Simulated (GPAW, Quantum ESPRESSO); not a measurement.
# CdS (Hawleyite, F-43m): the S K absorption edge, part 2 of 4

Aim: the S K edge of CdS (Hawleyite, F-43m) by two routes, a Lanczos recursion (XSpectra) and a sum over empty bands (GPAW), to see which features are robust.

Quantum ESPRESSO 7.5 and GPAW 26.7.0; core-hole supercells, plane-wave PAW PBE.

So far. Step 2 (Ground state of the crystal (Quantum ESPRESSO)): The mesh shows a gap of 1.14 eV, so the hole is first treated in a charged cell, without the excited electron. Step 3 (Spectrum without a core hole, S atom 2 (Quantum …): Main maxima below 24 eV (height): 3.6 eV (1.63), 4.5 eV (1.65), 6.4 eV (1.74), 7.5 eV (1.50), 14.1 eV (1.45) and 15.9 eV (1.58). A K edge sees empty p states on the absorber.

### 6. The atom with a core hole (Quantum ESPRESSO)

Level of this step: all-electron atom with a core hole and its PAW potential, PBE, scalar-relativistic (Quantum ESPRESSO).

The frozen core must hold the hole, so the absorber gets a data set of its own.

Input file S.pbe-nl-kjpaw-1sch.ld1.in:

```
&input
   title='S', zed=16., rel=1, iswitch=3, dft='PBE',
   config='1s1 2s2 2p6 3s2 3p5 3d-1'
/
&inputp
   file_pseudopw='S.pbe-nl-kjpaw-1sch.UPF', author='',
   lpaw=.true.,
   pseudotype=3,
   lloc=2,
   which_augfun='PSQ',
   rmatch_augfun_nc=.true.,
   nlcc=.true.,
   new_core_ps=.true.,
   rcore=1.5,
   tm=.true.,
   zval=7,
   lgipaw_reconstruction=.true., use_paw_as_gipaw=.true.
/
5
3S  1  0  2.00  0.00  1.50  1.70  0.0
3S  1  0  0.00  6.00  1.50  1.70  0.0
3P  2  1  5.00  0.00  1.50  1.70  0.0
3P  2  1  0.00  3.00  1.50  1.70  0.0
3D  3  2  0.00  1.50  1.60  1.60  0.0
```

Run with:

```sh
$ ld1.x < S.pbe-nl-kjpaw-1sch.ld1.in > S.pbe-nl-kjpaw-1sch.ld1.out
```

Output:

```text
     [... banner and references ...]
PAW data will be used for GIPAW calculation
     --------------------------- All-electron run ----------------------------

     S
     scalar relativistic calculation

     atomic number is 16.00
     dft =PBE   lsd =0 sic =0 latt =0  beta=0.20 tr2=1.0E-14
     Exchange-correlation= PBE
                           (   1   4   3   4   0   0   0)
     mesh =1151 r(mesh) =  99.72449 a.u. xmin = -7.00 dx = 0.01250
     1 Ry =  13.60569312 eV, c = 137.03599908

     n l     nl                  e(Ry)          e(Ha)          e(eV)
     1 0     1S 1( 1.00)      -188.9384       -94.4692     -2570.6376
     2 0     2S 1( 2.00)       -17.8352        -8.9176      -242.6602
     2 1     2P 1( 6.00)       -14.1222        -7.0611      -192.1418
[...]
final scf error:  7.0E-15 reached in  30 iterations

     Etot =    -615.771924 Ry,    -307.885962 Ha,   -8378.003826 eV

     Ekin =     617.441821 Ry,     308.720910 Ha,    8400.723932 eV
     Encl =   -1503.460951 Ry,    -751.730475 Ha,  -20455.628317 eV
     Eh   =     312.880512 Ry,     156.440256 Ha,    4256.956224 eV
     Exc  =     -42.633305 Ry,     -21.316652 Ha,    -580.055664 eV

     normalization and overlap integrals

     s(1S/1S) =  1.000000  <r> =   0.0951  <r2> =    0.0121  r(max) =   0.0625
     s(1S/2S) = -0.001143
     s(1S/3S) = -0.000360
     s(2S/2S) =  1.000000  <r> =   0.4555  <r2> =    0.2464  r(max) =   0.3734
     s(2S/3S) = -0.000194
     s(2P/2P) =  1.000000  <r> =   0.4084  <r2> =    0.2076  r(max) =   0.3019
     s(2P/3P) = -0.000142
     s(3S/3S) =  1.000000  <r> =   1.5683  <r2> =    2.8636  r(max) =   1.3033
     s(3P/3P) =  1.000000  <r> =   1.8384  <r2> =    4.0762  r(max) =   1.4225

[...]
final scf error:  7.0E-15 reached in  30 iterations

     Etot =    -615.771924 Ry,    -307.885962 Ha,   -8378.003826 eV

     Ekin =     617.441821 Ry,     308.720910 Ha,    8400.723932 eV
     Encl =   -1503.460951 Ry,    -751.730475 Ha,  -20455.628317 eV
     Eh   =     312.880512 Ry,     156.440256 Ha,    4256.956224 eV
     Exc  =     -42.633305 Ry,     -21.316652 Ha,    -580.055664 eV

     normalization and overlap integrals

     s(1S/1S) =  1.000000  <r> =   0.0951  <r2> =    0.0121  r(max) =   0.0625
     s(1S/2S) = -0.001143
     s(1S/3S) = -0.000360
     s(2S/2S) =  1.000000  <r> =   0.4555  <r2> =    0.2464  r(max) =   0.3734
     s(2S/3S) = -0.000194
     s(2P/2P) =  1.000000  <r> =   0.4084  <r2> =    0.2076  r(max) =   0.3019
     s(2P/3P) = -0.000142
     s(3S/3S) =  1.000000  <r> =   1.5683  <r2> =    2.8636  r(max) =   1.3033
     s(3P/3P) =  1.000000  <r> =   1.8384  <r2> =    4.0762  r(max) =   1.4225

     ------------------------ End of All-electron run ------------------------

     ---------------------- Testing the pseudopotential ----------------------

     S
     scalar relativistic calculation

     atomic number is 16.00   valence charge is  7.00
     dft = SLA  PW   PBX  PBC   lsd =0 sic =0 latt =0  beta=0.20 tr2=1.0E-14
     mesh =1151 r(mesh) =  99.72449 xmin = -7.00 dx = 0.01250

     n l     nl             e AE (Ry)        e PS (Ry)    De AE-PS (Ry)
     1 0     3S   1( 2.00)       -1.45293       -1.45294        0.00001
     2 1     3P   1( 5.00)       -0.63990       -0.63991        0.00000

     eps = 4.5E-17  iter =  4

     Etot =    -615.771924 Ry,    -307.885962 Ha,   -8378.003826 eV
     Etotps =   -65.576861 Ry,     -32.788431 Ha,    -892.218648 eV

     Ekin =      37.510774 Ry,      18.755387 Ha,     510.360081 eV
     Encl =     -85.770702 Ry,     -42.885351 Ha,   -1166.969848 eV
     Ehrt =      25.316368 Ry,      12.658184 Ha,     344.446730 eV
     Ecxc =     -42.633301 Ry,     -21.316651 Ha,    -580.055610 eV
     (Ecc =      -0.188950 Ry,      -0.094475 Ha,      -2.570799 eV)

     ---------------------- End of pseudopotential test ----------------------
```

The job ended after 0.68 s (1 MPI rank of Arm Neoverse V2, shared host; peak memory 0.12 GiB).

Removing the core electron and adding it to the valence shell costs the free atom 2480.6 eV.

### 7. Supercell with FCH, S atom 2 (Quantum ESPRESSO)

The holes are 5.8 Å apart. The excited electron is left out and a uniform background balances the charge.

Input file scf.in:

```
&control
   calculation='scf', prefix='x', pseudo_dir='../pp', outdir='tmp', tprnfor=.true.
/
&system
   ibrav=0, nat=8, ntyp=3, nbnd=40
   ecutwfc=44, ecutrho=560
   occupations='fixed'
   tot_charge=1
/
&electrons
   conv_thr=8.0e-08, electron_maxstep=120
   mixing_beta=0.5
/
ATOMIC_SPECIES
Cd 1.0 Cd.pbe-n-kjpaw.UPF
S0 1.0 S.pbe-nl-kjpaw-1sch.UPF
S 1.0 S.pbe-nl-kjpaw.UPF
CELL_PARAMETERS angstrom
  0.00000000 -5.83300000 0.00000000
  -5.83300000 0.00000000 0.00000000
  0.00000000 0.00000000 -5.83300000
ATOMIC_POSITIONS crystal
Cd   0.00000000 0.00000000 0.00000000
Cd   0.50000000 0.00000000 0.50000000
Cd   0.00000000 0.50000000 0.50000000
Cd   0.50000000 0.50000000 0.00000000
S0   0.25000000 0.25000000 0.25000000
S    0.75000000 0.25000000 0.75000000
S    0.25000000 0.75000000 0.75000000
S    0.75000000 0.75000000 0.25000000
K_POINTS automatic
3 3 3 0 0 0
```

Run with:

```sh
$ OMP_NUM_THREADS=1 mpirun --oversubscribe --bind-to none -np 4 pw.x -nk 4 -in scf.in > scf.out
```

Output:

```text
     [... banner and references ...]
[banner, memory and clock lines left out]
using ibrav=0 with symmetry is DISCOURAGED, use correct ibrav instead

     G-vector sticks info

     bravais-lattice index     =            0
     lattice parameter (alat)  =      11.0228  a.u.
     unit-cell volume          =    1339.2835 (a.u.)^3
     number of atoms/cell      =            8
     number of atomic types    =            3
     number of electrons       =        72.00
     number of Kohn-Sham states=           40
     kinetic-energy cutoff     =      44.0000  Ry
     charge density cutoff     =     560.0000  Ry
     scf convergence threshold =      8.0E-08
     mixing beta               =       0.5000
     number of iterations used =            8  plain     mixing
     Exchange-correlation= SLA  PW   PBX  PBC
                           (   1   4   3   4   0   0   0)

     celldm(1)=  11.022772  celldm(2)=   0.000000  celldm(3)=   0.000000
     celldm(4)=   0.000000  celldm(5)=   0.000000  celldm(6)=   0.000000

     crystal axes: (cart. coord. in units of alat)
               a(1) = (   0.000000  -1.000000   0.000000 )
               a(2) = (  -1.000000   0.000000   0.000000 )
               a(3) = (   0.000000   0.000000  -1.000000 )

     reciprocal axes: (cart. coord. in units 2 pi/alat)
               b(1) = ( -0.000000 -1.000000 -0.000000 )
               b(2) = ( -1.000000 -0.000000 -0.000000 )
               b(3) = ( -0.000000 -0.000000 -1.000000 )

     PseudoPot. #1 for Cd:     Pseudo is Projector augmented-wave + core cor, Zval = 12.0

     ../pp/S.pbe-nl-kjpaw-1sch.UPF
     Pseudo is Projector augmented-wave + core cor, Zval =  7.0
     Shape of augmentation charge: PSQ
[...]
ethr =  3.21E-10,  avg # of iterations =  2.0

     total energy              =   -1792.69608317 Ry
     estimated scf accuracy    <       0.00000031 Ry

     iteration # 14     ecut=    44.00 Ry     beta= 0.50
     Davidson diagonalization with overlap
     ethr =  3.21E-10,  avg # of iterations =  3.0

     End of self-consistent calculation

          k =-0.0000-0.0000-0.0000 (  6619 PWs)   bands (ev):

    -9.7833  -6.4254  -6.0291  -6.0291  -2.1911  -2.1911  -2.1911  -1.8616
    -1.8616  -1.8616  -1.7629  -1.7629  -1.7629  -1.6910  -1.6910  -1.6910
    -1.5784  -1.5784  -1.4889  -1.4889  -1.4889  -1.3190  -1.1175  -1.1175
     0.9059   0.9059   0.9059   2.8196   2.8196   2.8196   3.8933   3.8933
     3.8933   5.3659   5.3659   5.3659   6.5217   9.2938   9.2941   9.3369

     [... bands of 3 further k-points ...]

     highest occupied, lowest unoccupied level (ev):     5.3659    6.5217

!    total energy              =   -1792.69608326 Ry
     total all-electron energy =    -47769.392257 Ry
     estimated scf accuracy    <          6.2E-09 Ry

     The total energy is the sum of the following terms:
     one-electron contribution =    -147.52622946 Ry
     hartree contribution      =     133.29552797 Ry
     xc contribution           =    -112.50821462 Ry
     ewald contribution        =    -348.38040275 Ry
     one-center paw contrib.   =   -1317.57676441 Ry

     convergence has been achieved in  14 iterations

     Forces acting on atoms (cartesian axes, Ry/au):

     atom    1 type  1   force =     0.02523464    0.02523464    0.02523464
     atom    2 type  1   force =     0.02523464   -0.02523464   -0.02523464
     atom    3 type  1   force =    -0.02523464    0.02523464   -0.02523464
[...]
atom    7 type  3   force =    -0.00000000   -0.00000000   -0.00000000
     atom    8 type  3   force =    -0.00000000   -0.00000000   -0.00000000

     Total force =     0.087415     Total SCF correction =     0.000103

     XML data file, charge density, pseudopotentials, collected wavefunctions
```

Run time: 28 s. Hardware: 4 MPI ranks; peak memory 0.4 GiB; 1.8 min of CPU time.

Energy with the hole: -649935.692 eV, cores included.

### 8. Spectrum with FCH, S atom 2 (Quantum ESPRESSO)

The Lanczos recursion gives the spectrum without computing empty bands; each polarisation needs a run of its own on the full k mesh. xe0 is set between filled and empty states, and states below it are cut. The file of filecore holds the core orbital, taken from the hole-free data set.

Input file xspectra.in:

```
&input_xspectra
   calculation='xanes_dipole', edge='K'
   prefix='x', outdir='tmp', xiabs=2, xe0=5.9438
   xonly_plot=.false., x_save_file='xanes.sav'
   xniter=3000, xcheck_conv=20, xerror=0.005
   xcoordcrys=.false., xepsilon(1)=1, xepsilon(2)=0, xepsilon(3)=0
/
&plot
   xnepoint=413, xemin=-10, xemax=45, terminator=.true., cut_occ_states=.true.
   xgamma=0.4
/
&pseudos
   filecore='../S.wfc'
/
&cut_occ
   cut_desmooth=0.1, cut_stepl=0.05, cut_stepu=0.05, cut_ierror=1e-5
/
4 4 4 0 0 0
```

Run with:

```sh
$ OMP_NUM_THREADS=1 mpirun --oversubscribe --bind-to none -np 4 xspectra.x -nk 4 -in xspectra.in > xspectra.out
```

Output:

```text
     [... banner and references ...]
Reading input_file

     calculation: xanes_dipole

     xepsilon  [cartesian coordinates]:   1.000000   0.000000   0.000000

     xonly_plot: FALSE
        => complete calculation: Lanczos + spectrum plot

     filecore (core-wavefunction file): ../S.wfc

     main plot parameters:
        cut_occ_states: TRUE
        gamma_mode:  constant
        -> using xgamma [eV]:  0.40
        xemin [eV]: -10.00
        xemax [eV]:  45.00
        xnepoint:  413
        xe0 [eV]:   5.943800 (energy zero read in input file)

     WARNING: variable ef_r is obsolete

                      Reading SCF save directory: x.save

     tmp/x.save/

     Exchange-correlation= PBE
                           (   1   4   3   4   0   0   0)

     G-vector sticks info

                           Getting the Fermi energy

     From SCF save directory:
        ehomo [eV]:    5.3659 (highest occupied level)
        elumo [eV]:    6.5217 (lowest occupied level)
        ef    [eV]:    5.3659

     -> ef (in eV) will be written in x_save_file

                           Energy zero of the spectrum

     -> ef will NOT be used as energy zero of the spectrum
       (because xe0 read in input file)

     G-vector sticks info

     bravais-lattice index     =            0
     lattice parameter (alat)  =      11.0228  a.u.
     unit-cell volume          =    1339.2835 (a.u.)^3
     number of atoms/cell      =            8
     number of atomic types    =            3
     number of electrons       =        72.00
     number of Kohn-Sham states=           40
     kinetic-energy cutoff     =      44.0000  Ry
     charge density cutoff     =     560.0000  Ry
     Exchange-correlation= PBE
                           (   1   4   3   4   0   0   0)

     celldm(1)=  11.022772  celldm(2)=   0.000000  celldm(3)=   0.000000
     celldm(4)=   0.000000  celldm(5)=   0.000000  celldm(6)=   0.000000

     crystal axes: (cart. coord. in units of alat)
               a(1) = (   0.000000  -1.000000   0.000000 )
               a(2) = (  -1.000000   0.000000   0.000000 )
               a(3) = (   0.000000   0.000000  -1.000000 )

     reciprocal axes: (cart. coord. in units 2 pi/alat)
               b(1) = ( -0.000000 -1.000000 -0.000000 )
               b(2) = ( -1.000000 -0.000000 -0.000000 )
               b(3) = ( -0.000000 -0.000000 -1.000000 )

     PseudoPot. #1 for Cd:     Pseudo is Projector augmented-wave + core cor, Zval = 12.0

     ../pp/S.pbe-nl-kjpaw-1sch.UPF
     Pseudo is Projector augmented-wave + core cor, Zval =  7.0
     Shape of augmentation charge: PSQ
     Using radial grid of 1151 points,  4 beta functions with:
                l(1) =   0
                l(2) =   0
                l(3) =   1
                l(4) =   1
     Q(r) pseudized with 0 coefficients

     ../pp/S.pbe-nl-kjpaw.UPF
     Pseudo is Projector augmented-wave + core cor, Zval =  6.0
     Shape of augmentation charge: PSQ
     Using radial grid of 1151 points,  4 beta functions with:
                l(1) =   0
                l(2) =   0
                l(3) =   1
                l(4) =   1
     Q(r) pseudized with 0 coefficients

     atomic species   valence    mass     pseudopotential
     Cd               12.00     1.00000     Cd( 1.00)
     S0                7.00     1.00000     S ( 1.00)
     S                 6.00     1.00000     S ( 1.00)

     24 Sym. Ops. (no inversion) found

   Cartesian axes

     site n.     atom                  positions (alat units)
         1        Cd     tau(   1) = (   0.0000000   0.0000000   0.0000000  )
         2        Cd     tau(   2) = (   0.0000000  -0.5000000  -0.5000000  )
         3        Cd     tau(   3) = (  -0.5000000   0.0000000  -0.5000000  )
         4        Cd     tau(   4) = (  -0.5000000  -0.5000000   0.0000000  )
         5        S0     tau(   5) = (  -0.2500000  -0.2500000  -0.2500000  )
         6        S      tau(   6) = (  -0.2500000  -0.7500000  -0.7500000  )
         7        S      tau(   7) = (  -0.7500000  -0.2500000  -0.7500000  )
[...]
k(    3) = (  -0.0000000  -0.0000000  -0.5000000), wk =   0.0312500
        k(    4) = (  -0.0000000  -0.0000000  -0.7500000), wk =   0.0312500
        k(    5) = (  -0.2500000  -0.0000000  -0.0000000), wk =   0.0312500
[...]
k(   62) = (  -0.7500000  -0.7500000  -0.2500000), wk =   0.0312500
        k(   63) = (  -0.7500000  -0.7500000  -0.5000000), wk =   0.0312500
        k(   64) = (  -0.7500000  -0.7500000  -0.7500000), wk =   0.0312500

     Dense  grid:   299939 G-vectors     FFT dimensions: (  90,  90,  90)

     Smooth grid:    52635 G-vectors     FFT dimensions: (  48,  48,  48)

     The potential is recalculated from file :
     tmp/x.save/charge-density

     Starting wfcs are   52 atomic wfcs
     Checking if some PAW data can be deallocated...

               Reading core wavefunction file for the absorbing atom

     ../S.wfc successfully read

                              Attributing the PAW radii
                     for the absorbing atom [units: Bohr radius]

        PAW proj 1: r_paw(l= 0)= 2.55  (1.5*r_cut)
        PAW proj 2: r_paw(l= 0)= 2.55  (1.5*r_cut)
        PAW proj 3: r_paw(l= 1)= 2.55  (1.5*r_cut)
        PAW proj 4: r_paw(l= 1)= 2.55  (1.5*r_cut)

        NB: The calculation will not necessary use all these r_paw values.
            - For a edge in the electric-dipole approximation,
              only the r_paw(l=1) values are used.
            - For a K edge in the electric-quadrupole approximation,
              only the r_paw(l=2) values are used.

            - For a L2 or L3 edge in the electric-quadrupole approximation,

              all projectors (s, p and d) are used.

                          Starting XANES calculation
                     in the electric dipole approximation

     Method of calculation based on the Lanczos recursion algorithm
        - STEP 1: Construction of a kpoint-dependent Lanczos basis,
          in which the Hamiltonian is tridiagonal (each 'iter'
          corresponds to the calculation of one more Lanczos vector)
        - STEP 2: Calculation of the cross-section as a continued fraction
          averaged over the k-points.

     ... Begin STEP 1 ...

        Radial transition matrix element(s) used in the calculation of the
        initial vector of the Lanczos basis (|tilde{phi}_abs> normalized)
        | For PAW proj. (l=1) #1: radial matrix element =   0.019798495
        | For PAW proj. (l=1) #2: radial matrix element =   0.028095720

NB: the    16 k-point are not all listed below because npool=  4
        |-------------------------------------------------------------
        ! k-point #     1:  (-0.0000, -0.0000, -0.0000),  0.0312,   1
        |-------------------------------------------------------------
 okvan= T
        |   Norm of the initial Lanczos vector: 0.18681253E-01
        |   Estimated error at iter     20:   1.00564137
        |   Estimated error at iter     40:   0.73838588
        |   Estimated error at iter     60:   0.35528217
        |   Estimated error at iter     80:   0.15727319
        |   Estimated error at iter    100:   0.17436676
[...]
!   => CONVERGED at iter    200 with error=  0.00067345
        |-------------------------------------------------------------
        ! k-point #     2:  (-0.0000, -0.0000, -0.2500),  0.0312,   1
        |-------------------------------------------------------------
 okvan= T
        |   Norm of the initial Lanczos vector: 0.18680750E-01
[...]
!   => CONVERGED at iter    320 with error=  0.00458178
        |-------------------------------------------------------------
     [... 13 further k-points ...]
        ! k-point #    16:  (-0.7500, -0.0000, -0.7500),  0.0312,   1
        |-------------------------------------------------------------
 okvan= T
        |   Norm of the initial Lanczos vector: 0.18681194E-01
[...]
|   Estimated error at iter    320:   0.01209643
        |   Estimated error at iter    340:   0.00536774
        |   Estimated error at iter    360:   0.01246446
        !   => CONVERGED at iter    380 with error=  0.00468384

     Results of STEP 1 successfully written in x_save_file
     x_save_file name:
     ->  xanes.sav
     x_save_file version:  2

     ... End STEP 1 ...

     ... Begin STEP 2 ...

     The spectrum is calculated using the following parameters:
        xe0 [eV]:    5.9438
        the occupied states are elimintate from the spectrum
        xemin [eV]: -10.00
        xemax [eV]:  45.00
        xnepoint:  413
        constant broadening parameter [eV]:    0.400
        Core level energy [eV]:  -2472.
         (from electron binding energy of neutral atoms in X-ray data booklet)

     Cross-section successfully written in xanes.dat

     ... End STEP 2 ...

                                END JOB XSpectra
```

Run time: 29 s. Hardware: 4 MPI ranks; peak memory 0.36 GiB.

The S K spectrum, S atom 2, full core hole (charged cell) (energy from the lowest empty level; intensity scaled to a mean of 1 over the first 20 eV; the points at xe0, where the cut of filled states can leave a spike, are interpolated):

| E (eV) | intensity |
| --- | --- |
| -2.0 | 0.04 |
| -0.5 | 0.08 |
| 1.0 | 0.32 |
| 2.5 | 1.31 |
| 4.0 | 1.55 |
| 5.5 | 1.28 |
| 7.0 | 1.33 |
| 8.5 | 0.81 |
| 10.0 | 0.60 |
| 11.5 | 0.58 |
| 13.0 | 1.12 |
| 14.5 | 1.41 |
| 16.0 | 0.99 |
| 17.5 | 0.75 |
| 19.0 | 0.63 |
| 20.5 | 0.90 |
| 22.0 | 0.69 |
| 23.5 | 1.06 |
| 25.0 | 1.60 |
| 26.5 | 1.24 |
| 28.0 | 1.21 |
| 29.5 | 0.87 |
| 31.0 | 1.30 |

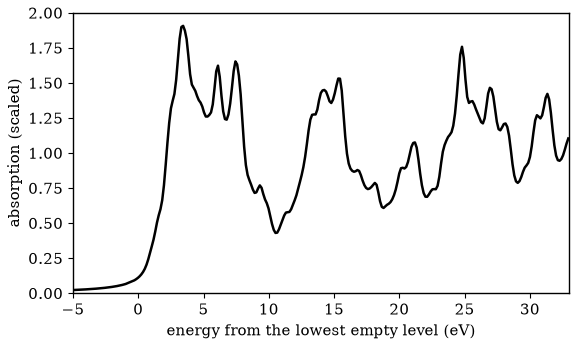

The S K edge, S atom 2, full core hole (charged cell): main maxima at 3.4, 6.1 and 7.4 eV.

Main maxima below 24 eV (height): 3.4 eV (1.91), 6.1 eV (1.62), 7.4 eV (1.65), 14.3 eV (1.45), 15.3 eV (1.53) and 21.2 eV (1.08). 

The hole costs E(hole) − E(ground) = 2476.19 eV, and the lowest empty level of the hole cell lies at 6.52 eV, which puts the zero at 2482.72 eV. One term is added: -16.94 eV, since the hole is spin-paired here and a spin-polarised one costs that much less in the free atom (computed apart). The photon energy is then 2465.78 eV. The functional and the charged cell's background leave an error of a few eV in such absolute values.

(Part 2 of 4 ends here.)

[Banner, clock and machine lines of the logs are left out without a mark of their own.]

[Logs are printed without paths, hosts, clocks, repeated set-up lines and the standing remarks that a program may print on its own settings, such as how far it seeks lower states.]

[Hosts, paths, dates, database ids (printed as entryN), source tags and the programs' standing remarks are cut or masked in the printed files.]

[Lists of maxima count a maximum above −3 eV only where it reaches 4 % of the highest in the window and stands out from its surroundings by 2 % of it (1.5 % where it reaches 55 %); shoulders and weaker maxima are passed over, and of the rest the first, up to two pre-edge ones and the few strongest are named.]
